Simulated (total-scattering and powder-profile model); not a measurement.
# Distances between atoms in TiSi₂: the function G(r)

Zhiqinite (TiSi₂), orthorhombic, space group Fddd (No. 70); a = 4.773 Å, b = 8.236 Å and c = 8.523 Å. G(r) = 4πr(ρ(r) − ρ₀) was simulated for X-rays from the atoms' positions and thermal motion, cut at Q = 20 Å⁻¹ as a measurement would be.

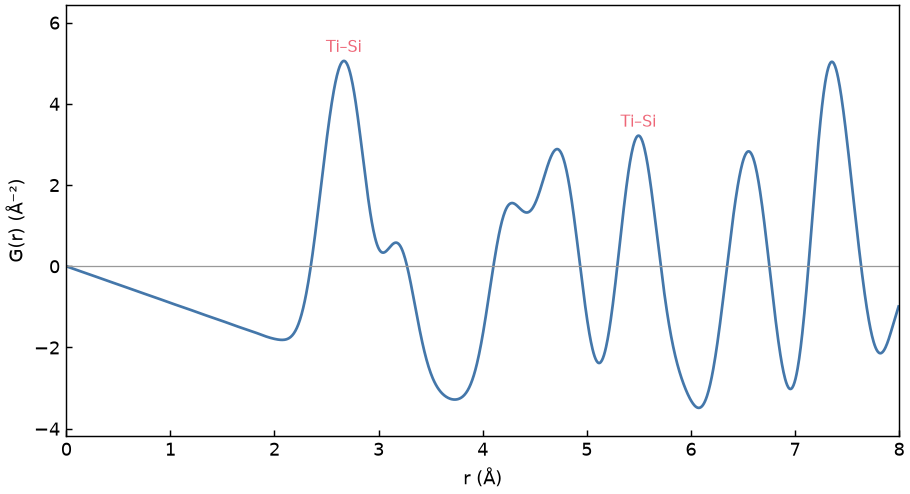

Ti–Si pairs make the first peak, at 2.67 Å. In the structure Ti has four Si neighbours at 2.54 Å. Si–Si pairs at 2.54 Å, Ti–Si pairs at 2.75 Å and Si–Si pairs at 2.75 Å lie under the same peak or beside it. Next come Si–Si pairs at 3.19 Å and Ti–Ti pairs at 3.19 Å. With X-rays a pair counts by the product of its electrons: Ti–Ti weighs 2.5 times as much as Si–Si. Below the first distance there are no pairs, so G(r) falls along −4πρ₀r, here with ρ₀ = 0.072 atoms/Å³.
